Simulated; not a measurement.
**Defect states of Sn on the Hf site in HfO2**

Aim: see whether Sn on the Hf site in HfO2 puts levels into the gap, and how many-body corrections move them.

Program: an electronic-structure code. Level of theory: LDA, HSE06 and G0W0 in a supercell, plane waves, PAW. Results are calculated unless marked as measured.

**1. Set-up**

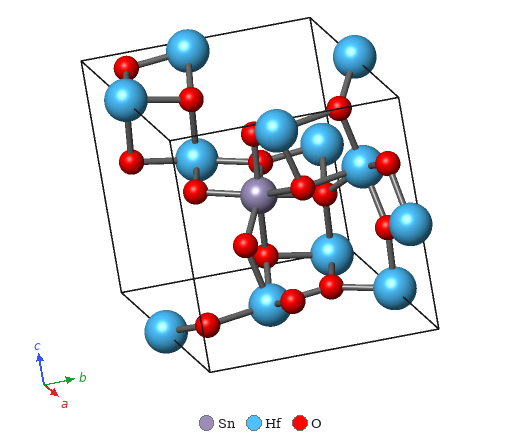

The cell as given, slightly off an axis (tin purple, hafnium blue, oxygen red). Some periodic images of atoms are drawn too.

The cell holds 24 atoms: 1 Sn, 7 Hf and 16 O. Its edges and angles: a = 6.732 Å, b = 7.286 Å, c = 7.286 Å, α = 89.2°, β = 116.4°, γ = 63.6°. It derives from HfO2. Nearest the centre at fractional (0.208, 0.054, 0.986): Sn1 at 0.06 Å, O17 at 2.03 Å, O19 at 2.08 Å, O10 at 2.10 Å, O11 at 2.12 Å, O24 at 2.15 Å, O15 at 2.25 Å, O13 at 2.33 Å.

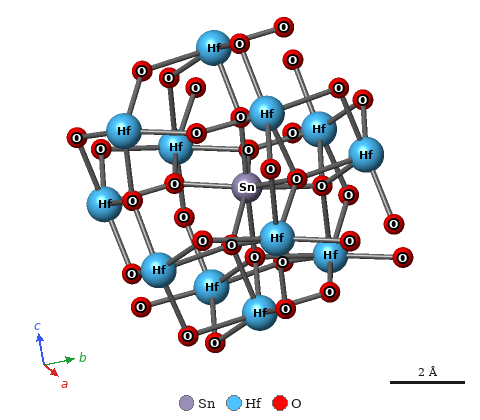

The atoms within 5 Å of the centre.

The structure was relaxed with LDA (ions only). Spin-orbit coupling is left out unless a step names it.

**2. The perfect supercell: LDA**

This step: DFT, LDA, plane waves, PAW; PAW set soft_1.

The input, input.yaml:

```yaml
crystal:
  lattice:
    - [4.2593369402, 0.0, 5.2138671406]
    - [5.118, 5.1857, 0.0]
    - [-5.118, 5.1857, 0.0]
  atoms:
    - { symbol: Hf, position: [0.2085783928, 0.0554014393, 0.987931299] }
    - { symbol: Hf, position: [0.2085783928, 0.5554014393, 0.487931299] }
    - { symbol: Hf, position: [0.2914216072, 0.487931299, 0.0554014393] }
    - { symbol: Hf, position: [0.2914216072, 0.987931299, 0.5554014393] }
    - { symbol: Hf, position: [0.7914216072, 0.4445985607, 0.512068701] }
    - { symbol: Hf, position: [0.7914216072, 0.9445985607, 0.012068701] }
    - { symbol: Hf, position: [0.7085783928, 0.012068701, 0.4445985607] }
    - { symbol: Hf, position: [0.7085783928, 0.512068701, 0.9445985607] }
    - { symbol: O, position: [0.4774795223, 0.3653200457, 0.3923071415] }
    - { symbol: O, position: [0.4774795223, 0.8653200457, 0.8923071415] }
    - { symbol: O, position: [0.0225204777, 0.3923071415, 0.8653200457] }
    - { symbol: O, position: [0.0225204777, 0.8923071415, 0.3653200457] }
    - { symbol: O, position: [0.5225204777, 0.1346799543, 0.1076928585] }
    - { symbol: O, position: [0.5225204777, 0.6346799543, 0.6076928585] }
    - { symbol: O, position: [0.9774795223, 0.1076928585, 0.6346799543] }
    - { symbol: O, position: [0.9774795223, 0.6076928585, 0.1346799543] }
    - { symbol: O, position: [0.3476095434, 0.0254920084, 0.3051799948] }
    - { symbol: O, position: [0.3476095434, 0.5254920084, 0.8051799948] }
    - { symbol: O, position: [0.1523904566, 0.8051799948, 0.0254920084] }
    - { symbol: O, position: [0.1523904566, 0.3051799948, 0.5254920084] }
    - { symbol: O, position: [0.6523904566, 0.4745079916, 0.1948200052] }
    - { symbol: O, position: [0.6523904566, 0.9745079916, 0.6948200052] }
    - { symbol: O, position: [0.8476095434, 0.6948200052, 0.4745079916] }
    - { symbol: O, position: [0.8476095434, 0.1948200052, 0.9745079916] }
kpoints:
  mp_grid: { grid: [3, 3, 3] }
hamiltonian:
  xc: lda
  pseudopotentials: { kind: paw, paw: { folder: soft_1 }, xc_functional: pbe }
scf:
  occupations: { method: fixed }
  n_extra_bands: 11
output:
  eigenvalues: true
  forces: true
  stress: true
```

Run with:

```
$ dft run input.yaml --threads 3 --pin off --max-ram 92160MiB --backend cuda --events-out ev --progress --plain --runs-dir out --devices 1 --max-vram 13GiB
```

Numbers of over 12 decimals in the logs are rounded to 6 here.

The log of the run:

```text
scf.n_extra_bands = 11 over 152 filled bands (N_el = 304.0): the run solves 163 bands
GPUs: using 1 of 1 available (devices: 1).
Engine: dft, x86_64-unknown-linux-gnu
Pseudopotentials: kind: paw
Pseudopotential: Hf, paw, valence charge 26, recommended cutoff 420 eV (normal), soft_1/Hf.paw
Pseudopotential: O, paw, valence charge 6, recommended cutoff 420 eV (normal), soft_1/O.paw
[...]
k-point 0: bands = [... 148 lower, 12.0267, 12.0742, 12.3883, 12.5888, 16.9753, 16.9864, 16.9864, 17.5023, ... 7 higher]
  k-point 1: bands = [... 148 lower, 11.9000, 12.0215, 12.1786, 12.4187, 17.0430, 17.1404, 17.2962, 17.4173, ... 7 higher]
  k-point 2: bands = [... 148 lower, 11.9979, 11.9979, 12.2310, 12.2611, 16.8414, 16.8414, 17.5059, 17.5535, ... 7 higher]
  k-point 9: bands = [... 148 lower, 11.9935, 11.9935, 12.1291, 12.3619, 16.7071, 17.0974, 17.3280, 17.3280, ... 7 higher]
[key lines of the parts left out:]
SCF converged after 11 iterations
Free energy (F): -132750.196370 eV
Fermi energy:    12.588777 eV
P = ⅓ Tr σ = -7.5259 GPa (-75.259 kbar)
```

Wall time 5.5 s (1 × NVIDIA H100 80GB HBM3 (shared by 6 runs) with 3 threads of AMD EPYC 7R13 (Zen 3), shared host); peak memory 0.98 GiB; 6.5 s of CPU time.

Numbers from this step:

- pressure: -7.526 GPa
- gap: 4.092 eV
- valence top at: k = Γ
- conduction bottom at: k = (0.333, 0.333, -0.333)
- least direct gap: 4.162 eV

In a supercell the zone is folded, so edges from different points of the primitive zone can meet at one k.

**3. The perfect supercell: G0W0**

G0W0 replaces the xc potential by the self-energy, built once from these orbitals. Only a window of levels is corrected, while the sums run over the empty bands that the input names. This step takes PAW set soft_1 files.

This step: G0W0 on LDA, plane waves, PAW; PAW set soft_1.

input.yaml: that of step 2 with these lines changed.

```diff
@@ -37,6 +37,7 @@
   occupations: { method: fixed }
-  n_extra_bands: 11
-output:
-  eigenvalues: true
-  forces: true
-  stress: true
+gw:
+  n_empty_bands: 536
+  ecut_chi: 130.0
+  qp_bands: [v5, c5]
+  qp_kpoints: band_edges
+  screening: { model: contour_deformation }
```

The log of the run:

```text
GPUs: using 1 of 1 available (devices: 1).
[...]
GPU FFT provider: cuFFT
GPU libraries: cuBLAS 13.8.2, cuFFT 12.4.0, cuSOLVER 12.3.4
Crystal: 24 atoms, lattice volume = 276.756 Å³
Basis set: ecut = 420 eV, 5411 PW (Γ)
Bands: 183, of which v1, the nominal top of the filled ones, is band 152 counted from 1 (151 counted from 0)
Symmetry: 8 space group operations
[...]
k-points: 10 of 27
[...]
0   155     16.9864   -11.3532    -4.4844   -17.2871  0.8156    18.4556    18.4358  root
[...]
9   154     17.0974   -11.5267    -4.5821   -17.6013  0.8149    18.6115    18.5900  root
     9   155     17.3280   -11.9058    -4.5284   -17.9365  0.8117    18.8525    18.8302  root
     9   156     17.3280   -11.9058    -4.5284   -17.9365  0.8117    18.8525    18.8302  root
     9   157     17.7593   -11.9060    -4.7313   -18.1806  0.8091    19.3283    19.3025  root
[key lines of the parts left out:]
SCF converged after 11 iterations
Free energy (F): -132750.196370 eV
Fermi energy:    12.588770 eV
```

Run time: 74 s. Hardware: 1 × NVIDIA H100 80GB HBM3 (shared by 6 runs) with 3 threads; peak memory 3.2 GiB.

Numbers from this step:

```yaml
bands_summed: 688
rpa_eps_infinity_on_this_mesh_eigenvalues: 4.550, 4.912, 4.965
plane_waves_in_the_screening_matrix: 947
g0w0_gap_on_the_mesh: 5.870 eV
k_of_the_valence_top: 0, 0, 0
k_of_the_conduction_bottom: 0.3333, 0.3333, 0.3333
starting_gap_on_the_mesh: 4.092 eV
least_direct_g0w0_gap_on_the_computed_points: 5.949 eV
```

The gap on the mesh goes from 4.09 eV to 5.87 eV, a correction of +1.78 eV. Between the two edge states, bare exchange in place of the xc potential would open the gap by 10.84 eV, and correlation takes back 9.07 eV.

**4. The perfect supercell: HSE06**

HSE06 mixes in a quarter of exact exchange at short range. Exchange couples all pairs of k points, which makes a full band path dear, so levels are read on the mesh and at chosen points.

This step: DFT, HSE06, plane waves, PAW; PAW set soft_1.

input.yaml: that of step 3 with these lines changed.

```diff
@@ -33,11 +33,12 @@
 hamiltonian:
-  xc: lda
-  pseudopotentials: { kind: paw, paw: { folder: soft_1 }, xc_functional: pbe }
+  xc: hse06
+  pseudopotentials: { kind: paw, paw: { folder: soft_1 } }
 scf:
   occupations: { method: fixed }
-gw:
-  n_empty_bands: 536
-  ecut_chi: 130.0
-  qp_bands: [v5, c5]
-  qp_kpoints: band_edges
-  screening: { model: contour_deformation }
+  n_extra_bands: 7
+output:
+  eigenvalues: true
+  write_density: true
+  write_potential: true
+  elf: true
+  volumetric_format: npy
```

The log of the run:

```text
[...]
GPUs: using 1 of 1 available (devices: 1).
[...]
davidson cushion auto → on  (no smearing: the cushion is to keep the highest requested band from converging to the state above it; pin scf.eigensolver.cushion to override)
[...]
GPU FFT provider: cuFFT
GPU libraries: cuBLAS 13.8.2, cuFFT 12.4.0, cuSOLVER 12.3.4
Crystal: 24 atoms, lattice volume = 276.756 Å³
Basis set: ecut = 420 eV, 5411 PW (Γ)
[...]
Fermi energy:    11.917490 eV
[...]
--- Band table (eV; the first three rows and the last of 10) ---
  k-point 0: bands = [... 148 lower, 11.3220, 11.3799, 11.6944, 11.9175, 18.1321, 18.1344, 18.1344, 18.7215, ... 3 higher]
  k-point 1: bands = [... 148 lower, 11.1949, 11.3294, 11.4788, 11.7422, 18.1846, 18.3071, 18.4727, 18.5992, ... 3 higher]
  k-point 2: bands = [... 148 lower, 11.2945, 11.2945, 11.5433, 11.5526, 17.9860, 17.9860, 18.6674, 18.7410, ... 3 higher]
  k-point 9: bands = [... 148 lower, 11.2840, 11.2840, 11.4200, 11.6764, 17.8383, 18.2568, 18.4820, 18.4820, ... 3 higher]
[key lines of the parts left out:]
Free energy (F): -134901.253447 eV
```

Elapsed: 38 s, on 1 × NVIDIA H100 80GB HBM3 (shared by 6 runs) with 3 threads; peak memory 2.2 GiB; 37 s of CPU time.

Numbers from this step:

```yaml
gap: 5.884 eV
valence_top_at: k = Γ
conduction_bottom_at: k = (0.333, 0.333, 0.333)
least_direct_gap: 5.969 eV
```

The gap stands +1.79 eV against LDA.

**5. Is the closed shell lowest? The triplet at this geometry**

This step: DFT, LDA, plane waves, PAW; PAW set soft_1.

The input, input.yaml:

```yaml
crystal:
  lattice:
    - [4.2593369402, 0.0, 5.2138671406]
    - [5.118, 5.1857, 0.0]
    - [-5.118, 5.1857, 0.0]
  atoms:
    - { symbol: Sn, position: [0.2005325794, 0.0512742403, 0.9825028899] }
    - { symbol: Hf, position: [0.2102389158, 0.5553824489, 0.4895126593] }
    - { symbol: Hf, position: [0.2932151885, 0.4843518348, 0.0567984527] }
    - { symbol: Hf, position: [0.2906597922, 0.9902141866, 0.551420586] }
    - { symbol: Hf, position: [0.7908912391, 0.4464010573, 0.5118065844] }
    - { symbol: Hf, position: [0.7876718403, 0.9450420285, 0.012829871] }
    - { symbol: Hf, position: [0.7100132806, 0.0113791892, 0.4440303589] }
    - { symbol: Hf, position: [0.7084606114, 0.5111919674, 0.9460399186] }
    - { symbol: O, position: [0.4778606333, 0.3671784513, 0.3941185736] }
    - { symbol: O, position: [0.4732318209, 0.8715656388, 0.8932571782] }
    - { symbol: O, position: [0.0273162842, 0.3858728725, 0.8662012588] }
    - { symbol: O, position: [0.0255196781, 0.8898458924, 0.3660815511] }
    - { symbol: O, position: [0.5324622827, 0.1375971092, 0.112830101] }
    - { symbol: O, position: [0.5260986681, 0.6358259411, 0.611615549] }
    - { symbol: O, position: [0.9778640233, 0.1070720424, 0.6330089756] }
    - { symbol: O, position: [0.9753993582, 0.607961935, 0.1315660222] }
    - { symbol: O, position: [0.349855408, 0.0262481387, 0.3027306445] }
    - { symbol: O, position: [0.3484749521, 0.5248616109, 0.8056697322] }
    - { symbol: O, position: [0.1496724518, 0.8021327956, 0.0262589346] }
    - { symbol: O, position: [0.1496547769, 0.3068417104, 0.5218085227] }
    - { symbol: O, position: [0.6504318316, 0.4775785434, 0.1946870276] }
    - { symbol: O, position: [0.649628467, 0.9748165314, 0.6935867921] }
    - { symbol: O, position: [0.8499123793, 0.6943245219, 0.4766928344] }
    - { symbol: O, position: [0.844933537, 0.1950393119, 0.9749449815] }
kpoints:
  mp_grid: { grid: [3, 3, 3] }
hamiltonian:
  xc: lda
  pseudopotentials: { kind: paw, paw: { folder: soft_1 }, xc_functional: pbe }
scf:
  occupations: { method: fermi_dirac, width: 0.01 }
  n_extra_bands: 12
output:
  eigenvalues: true
  forces: true
  stress: true
magnetization:
  spin_polarized: true
  initial_magnetization: 2.0
  spin_locking: { lock_magnetization: hard }
```

The log of the run:

```text
[...]
k-point 1 ↑: bands = [... 142 lower, 11.3604, 11.4706, 11.6653, 11.7414, 15.9579, 16.7247, 16.9444, 17.1210, ... 9 higher]
  k-point 2 ↑: bands = [... 142 lower, 11.3631, 11.4982, 11.6532, 11.7710, 16.1506, 16.7101, 16.8820, 17.0680, ... 9 higher]
  k-point 13 ↓: bands = [... 142 lower, 11.5423, 11.6583, 11.7664, 11.9477, 16.0981, 16.6308, 17.0962, 17.1863, ... 9 higher]
[key lines of the parts left out:]
SCF converged after 14 iterations
Magnetization: 2.0000 μB (147.0000 up, 145.0000 down)
Free energy (F): -123142.256714 eV
Fermi energy:    14.006445 (↑ 16.365183, ↓ 11.805155) eV
P = ⅓ Tr σ = -3.0951 GPa (-30.951 kbar)
```

It took 25 s on 1 × NVIDIA H100 80GB HBM3 (shared by 6 runs) with 3 threads; peak memory 1.1 GiB.

**6. The defect cell: LDA**

input.yaml: that of step 5 with these lines changed.

```diff
@@ -36,4 +36,4 @@
 scf:
-  occupations: { method: fermi_dirac, width: 0.01 }
-  n_extra_bands: 12
+  occupations: { method: fixed }
+  n_extra_bands: 11
 output:
@@ -42,5 +42,13 @@
   stress: true
-magnetization:
-  spin_polarized: true
-  initial_magnetization: 2.0
-  spin_locking: { lock_magnetization: hard }
+  band_densities:
+    - { bands: [v5, v5] }
+    - { bands: [v4, v4] }
+    - { bands: [v3, v3] }
+    - { bands: [v2, v2] }
+    - { bands: [v1, v1] }
+    - { bands: [c1, c1] }
+    - { bands: [c2, c2] }
+    - { bands: [c3, c3] }
+    - { bands: [c4, c4] }
+    - { bands: [c5, c5] }
+  volumetric_format: npy
```

The log of the run:

```text
[...]
GPUs: using 1 of 1 available (devices: 1).
[...]
GPU FFT provider: cuFFT
GPU libraries: cuBLAS 13.8.2, cuFFT 12.4.0, cuSOLVER 12.3.4
Crystal: 24 atoms, lattice volume = 276.756 Å³
Basis set: ecut = 420 eV, 5411 PW (Γ)
Bands: 157, of which v1, the nominal top of the filled ones, is band 146 counted from 1 (145 counted from 0)
Symmetry: 1 space group operations
[...]
k-points: 14 of 27 (time reversal used)
[...]
GPU buffer pool allocated for 120000 grid points (all kernels)
[...]
SCF iter   1: F=—  HF=-123156.512840 eV  |F-HF|=—  |Δ(HF+E_count)|=         —  Δρ=9.79e-2  dr2=3.20e1  ethr=3.10e-3  ⟨swp⟩=4.0  Hψ=6667  notcnv=0  defer=78
[...]
SCF iter  12: F=-123146.240414 eV  HF=-123146.240414 eV  |F-HF|=2.89e-8  |Δ(HF+E_count)|=   5.14e-8  Δρ=5.94e-6  dr2=9.91e-8  ethr=3.42e-11  ⟨swp⟩=12.8  Hψ=13292  notcnv=0
SCF 1 converged in 12 iterations: F = -123146.240414 eV  dr2 = 9.91e-8
[...]
SCF converged after 12 iterations
Free energy (F): -123146.240414 eV
[...]
Internal energy: -123146.240414 eV  (E = F + TS)
E sigma→0 (E₀):  -123146.240414 eV
Fermi energy:    12.234207 eV
[...]
--- Forces (eV/Å), atoms counted from 1 ---
  atom   1  Sn    -0.00001893    -0.00733829    -0.00346256
  atom   2  Hf     0.00438371    -0.00912067     0.00912111
  atom   3  Hf    -0.00051178     0.01238616    -0.00216668
  atom   4  Hf    -0.00545290    -0.00149548    -0.00707265
  atom   5  Hf    -0.01088900    -0.00798984    -0.00295608
  atom   6  Hf    -0.00822066    -0.00562819     0.00373573
  atom   7  Hf    -0.01142728     0.00781931     0.01069475
  atom   8  Hf     0.01339907     0.00017378     0.00518726
  atom   9  O      0.00412847     0.00214535    -0.00106884
  atom  10  O      0.00145704     0.00646493    -0.00419026
  atom  11  O     -0.01186190    -0.00575347     0.00528236
  atom  12  O     -0.00261247    -0.00327183    -0.00306135
  atom  13  O      0.00196911    -0.00481968    -0.01494927
  atom  14  O     -0.00798336     0.00021488     0.00394195
[...]
atom  20  O      0.00795236     0.01003361     0.00134978
  atom  21  O      0.00091837    -0.00372055     0.00433972
  atom  22  O     -0.00674458     0.00179098    -0.00289348
  atom  23  O      0.00026065     0.00252107     0.00097388
  atom  24  O      0.00736528    -0.00004993     0.00644058
  max |Σ_I F_I| component: 9.03e-5 eV/Å
--- Stress (GPa, compression-positive) ---
       -6.912101       0.681177      -0.276880
        0.681177      -8.039600       0.206633
       -0.276880       0.206633      -5.494097
  P = ⅓ Tr σ = -6.8153 GPa (-68.153 kbar)
--- Band table (eV; the first three rows and the last of 14) ---
  k-point 0: bands = [... 142 lower, 11.6244, 11.7726, 12.0110, 12.2342, 15.8414, 16.6260, 16.7803, 16.9283, ... 7 higher]
  k-point 1: bands = [... 142 lower, 11.5834, 11.6782, 11.8362, 12.0579, 15.8262, 16.7770, 16.9726, 17.1467, ... 7 higher]
  k-point 2: bands = [... 142 lower, 11.5466, 11.7202, 11.8249, 12.0792, 15.9984, 16.7438, 16.9318, 17.0947, ... 7 higher]
  k-point 13: bands = [... 142 lower, 11.5824, 11.6725, 11.7996, 12.0652, 15.8245, 16.5627, 17.1009, 17.1581, ... 7 higher]
--- Band densities, each state counted as filled ---
  window                                       electrons  max residual (eV)  cut levels
  bands: [v5, v5]                               2.000000             5.4e-7           0
  bands: [v4, v4]                               2.000000             2.3e-6           0
  bands: [v3, v3]                               2.000000             2.2e-6           0
  bands: [v2, v2]                               2.000000             2.3e-6           0
  bands: [v1, v1]                               2.000000             2.3e-6           0
  bands: [c1, c1]                               2.000000             7.7e-7           0
  bands: [c2, c2]                               2.000000             1.4e-6           0
  bands: [c3, c3]                               2.000000             2.2e-6           0
  bands: [c4, c4]                               2.000000             1.9e-6           0
  bands: [c5, c5]                               2.000000             1.6e-6           0
```

Elapsed: 21 s, on 1 × NVIDIA H100 80GB HBM3 (shared by 6 runs) with 3 threads; peak memory 1.2 GiB.

The column dr2 measures how far the density is from self-consistency, as an energy; F and HF (Harris–Foulkes) agree once it is small.

This step gave:

```
pressure                             : -6.815 GPa
highest filled to lowest empty level : 3.464 eV
highest filled level at              : k = Γ
lowest empty level at                : k = (0.333, 0.333, -0.333)
least direct gap                     : 3.525 eV
```

Levels on the run's own zero; densities are means over the k mesh. Frontier bands, by row:

```csv
band,lowest (eV),highest (eV),share of its density within 3 A of the centre,share of the cell's volume,participation ratio
v5,11.47,11.61,0.4446,0.4085,0.1375
v4,11.53,11.66,0.4778,0.4085,0.1282
v3,11.6,11.77,0.4632,0.4085,0.1177
v2,11.71,12.01,0.4005,0.4085,0.1135
v1,11.81,12.23,0.414,0.4085,0.0692
c1,15.7,16.07,0.5933,0.4085,0.1653
c2,16.56,16.82,0.301,0.4085,0.3541
c3,16.75,17.1,0.2867,0.4085,0.3484
c4,16.93,17.26,0.285,0.4085,0.3539
c5,17.19,17.45,0.2907,0.4085,0.345
```

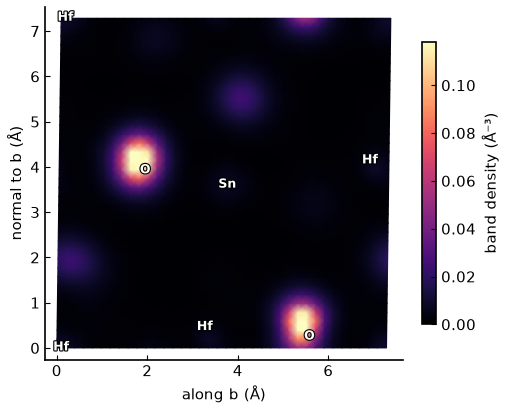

Band density in the bc plane at fractional x = 0.208, through the centre, with atoms of Sn and Hf and O within 0.45 Å of it.

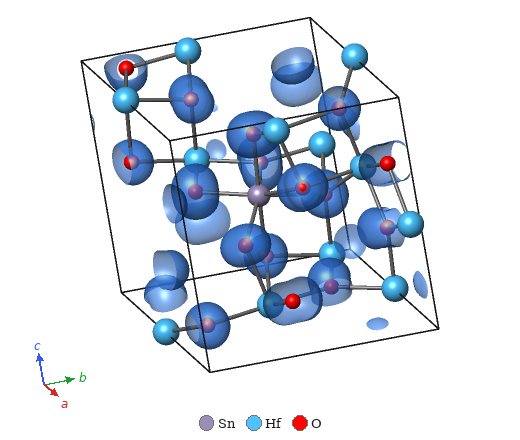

Surface of band density = 0.013 Å⁻³, which holds about 70 % of the integral of its size.

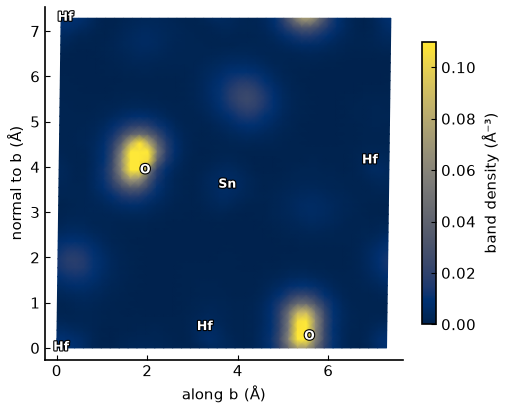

Band density in the bc plane at fractional x = 0.208, through the centre, with atoms of Sn and Hf and O within 0.45 Å of it.

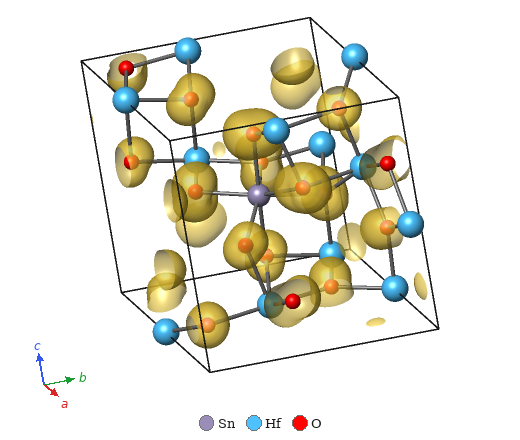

Surface of band density = 0.013 Å⁻³, which holds about 70 % of the integral of its size.

The triplet lies +3.98 eV from this closed shell.

[end of part 1 of 2]

[Paths, hosts, dates, memory and timing lines, banners, echoed tables and standing remarks are left out of the program output.]

[Logs are printed without paths, hosts, clocks, repeated set-up lines and the standing remarks that a program may print on its own settings, such as how far it seeks lower states.]

[Runs of the session that timed out or met a known fault of the program may be left out.]

[Cells called generated may have been cut or substituted from an entry of the Crystallography Open Database or the Materials Project.]

[Hosts, paths, dates, database ids (printed as entryN), source tags and the programs' standing remarks are cut or masked in the printed files.]
